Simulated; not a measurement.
Run report: In3O3F3, single-point calculation

The run: single-point calculation of In3O3F3 ((FInO)3 ring). Method and program: RKS PBE0-D4/def2-TZVP.

The geometry comes from this level: r2SCAN-D4/def2-SVP. Figures and captions count atoms from 1; the log counts them from 0 in places.

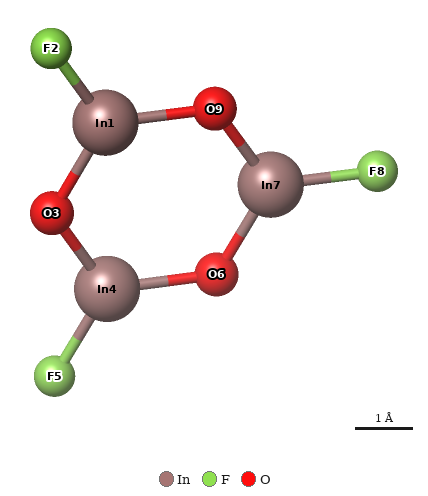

The structure (ball-and-stick view, seen at a tilt; atoms are numbered from 1 in the order of the input). Sticks mark near contacts. Bond lengths as drawn: F–In 1.95 Å and In–O 2.00 Å.

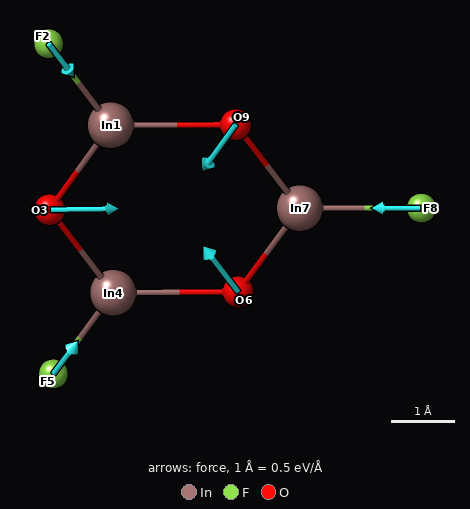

Forces on the atoms as teal arrows (ball-and-stick view, seen at a tilt; atoms are numbered from 1 in the order of the input); the smallest are left out. The largest act on all 3 O atoms (0.57 eV/Å); all 3 F atoms (0.42 eV/Å). The geometry is not a stationary point of this energy.

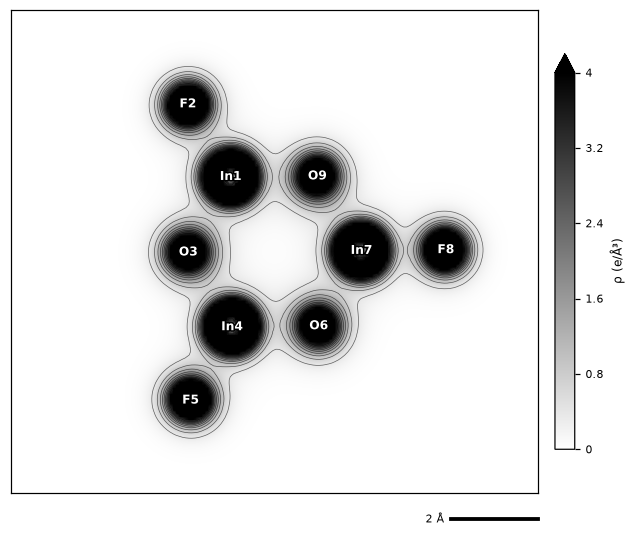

Total electron density on the molecular plane. The section cuts through In, F and O sites. In–O (2.00 Å): ρ at the midpoint is about 0.76 e/Å³.

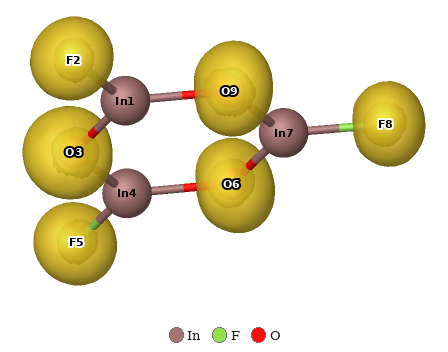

Isosurface of the electron localisation function at 0.75 (yellow), seen at an oblique angle. Only the valence region is drawn (cores and ρ < 0.01 e/Å³ removed). Values along some short contacts: In–F (1.95 Å): the ELF peaks at about 0.80 in the valence shell of F, 0.5 Å from its nucleus, and drops to about 0.15 between the two atoms. In–O (2.00 Å): the ELF peaks at about 0.80 in the valence shell of O, 0.6 Å from its nucleus, and drops to about 0.15 between the two atoms.

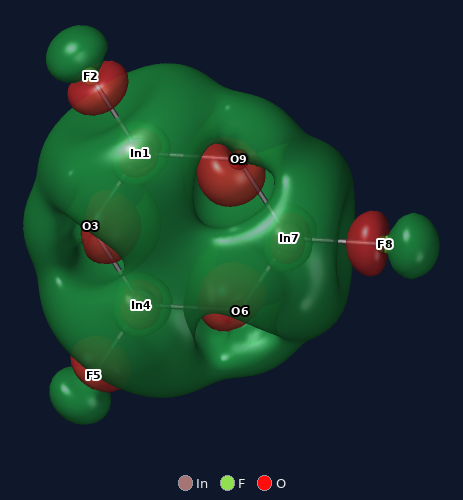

One frontier orbital at ±0.05 Å⁻³ᐟ² (green and red are the two phases), seen at a tilt. The LUMO, at −3.87 eV. Its weight (Hirshfeld) is mainly on In1 (20 %), In4 (20 %), In7 (20 %), O3 (10 %) and O6 (10 %); it is symmetric in the molecular plane (σ or in-plane lone-pair type).

The input and output of the run follow.

## Input file
```yaml
crystal:
  periodic: [false, false, false]
  atoms:
    - {symbol: In, position_ang: [0.587196, -0.725001, 1.770952]}
    - {symbol: F, position_ang: [1.157633, -1.420034, 3.495701]}
    - {symbol: O, position_ang: [-1.357582, -0.468153, 1.386669]}
    - {symbol: In, position_ang: [-1.947828, 0.267330, -0.375838]}
    - {symbol: F, position_ang: [-3.839879, 0.538658, -0.735966]}
    - {symbol: O, position_ang: [-0.585117, 0.726008, -1.764471]}
    - {symbol: In, position_ang: [1.360996, 0.455535, -1.396497]}
    - {symbol: F, position_ang: [2.682314, 0.888963, -2.756429]}
    - {symbol: O, position_ang: [1.942267, -0.263296, 0.375878]}
basis:
  gaussian: {orbitals: def2-TZVP, initial_orbitals: start.molden}
hamiltonian: {xc: pbe0, dispersion: d4}
scf: {omitted_lower_state_checks: [starts]}
output: {forces: true, orbitals: {seedname: orbitals}}
```

Launched with:
```bash
dft run in.yaml --threads 2 --pin off --events-out ev --progress --plain --max-ram 20480MiB --backend cuda --devices 0, --max-vram 18GiB
```

## Log
```
Functional definition: PBE0
  name "PBE0"
  cite "Adamo & Barone, J. Chem. Phys. 110, 6158 (1999) doi:10.1063/1.478522"
  cite "Perdew, Burke & Ernzerhof, Phys. Rev. Lett. 77, 3865 (1996) doi:10.1103/PhysRevLett.77.3865"
  parent pbe
  parameter a = 0.25
  parameter kappa = 0.804
  parameter beta = 0.06672455060314922
  exchange = (1 - a)*pbe_x(kappa = kappa, mu = beta*pi^2/3) + a*exact_x
  correlation = pbe_c(beta = beta)
these checks for a lower state are left out or cut short: starts
2364 factors; their error is unknown
mean field evaluation 1: about -29801.2874 eV, gradient 2.6e2 eV
mean field evaluation 2: about -29809.3408 eV, gradient 9.8e0 eV
mean field evaluation 4: about -29809.6736 eV, gradient 9.6e-4 eV
mean field evaluation 8: about -29809.8462 eV, gradient 2.3e-5 eV
mean field -29809.84618418 eV, -1095.4916414291 hartree, gradient 2.3e-5 eV, S^2 0.000000; 0 other end points of the search recorded, 0 dependent functions left out
the calculation of the forces begins
reference -29809.84625987 eV, -1095.4916442107 hartree; 57, 57 occupied and 279, 279 virtual orbitals, 2364 factors
Total energy: -29810.11523383 eV, -1095.5015288214 hartree
Atom 0 at     0.587196    -0.725001     1.770952 Å, force    -0.000416    -0.000560     0.001574 eV/Å
Atom 1 at     1.157633    -1.420034     3.495701 Å, force    -0.121552     0.147940    -0.369935 eV/Å
Atom 2 at    -1.357582    -0.468153     1.386669 Å, force     0.388365     0.138613    -0.394587 eV/Å
Atom 3 at    -1.947828     0.267330    -0.375838 Å, force    -0.000679     0.002098     0.002280 eV/Å
Atom 4 at    -3.839879     0.538658    -0.735966 Å, force     0.405233    -0.059296     0.075089 eV/Å
Atom 5 at    -0.585117     0.726008    -1.764471 Å, force     0.167216    -0.209321     0.501154 eV/Å
Atom 6 at     1.360996     0.455535    -1.396497 Å, force    -0.000652    -0.000927     0.001622 eV/Å
Atom 7 at     2.682314     0.888963    -2.756429 Å, force    -0.283943    -0.091769     0.291535 eV/Å
Atom 8 at     1.942267    -0.263296     0.375878 Å, force    -0.553573     0.073223    -0.108732 eV/Å
Dipole moment:     0.000904    -0.002402    -0.002142 e Å
Checks for a lower state left out: starts
```

## Key numbers

| quantity | value |
| --- | --- |
| outcome | converged |
| total energy | −29810.1152 eV |
| mean-field energy | −29809.8463 eV |
| dispersion energy | −0.2690 eV |
| SCF solution under orbital rotations | stable |
| HOMO | −9.07 eV |
| LUMO | −3.87 eV |
| largest force (length of the vector) | 0.571 eV/Å |
| dipole moment | 0.02 D |
| hardware | 2 CPU threads and a GPU, shared host |
| wall time | 3.3 s (CPU time 4 s) |
| peak memory | 1.1 GiB |

Hardware used: one NVIDIA H100 GPU, with 2 threads of AMD EPYC 7R13. The machine and GPU were shared, and the program was a development build.
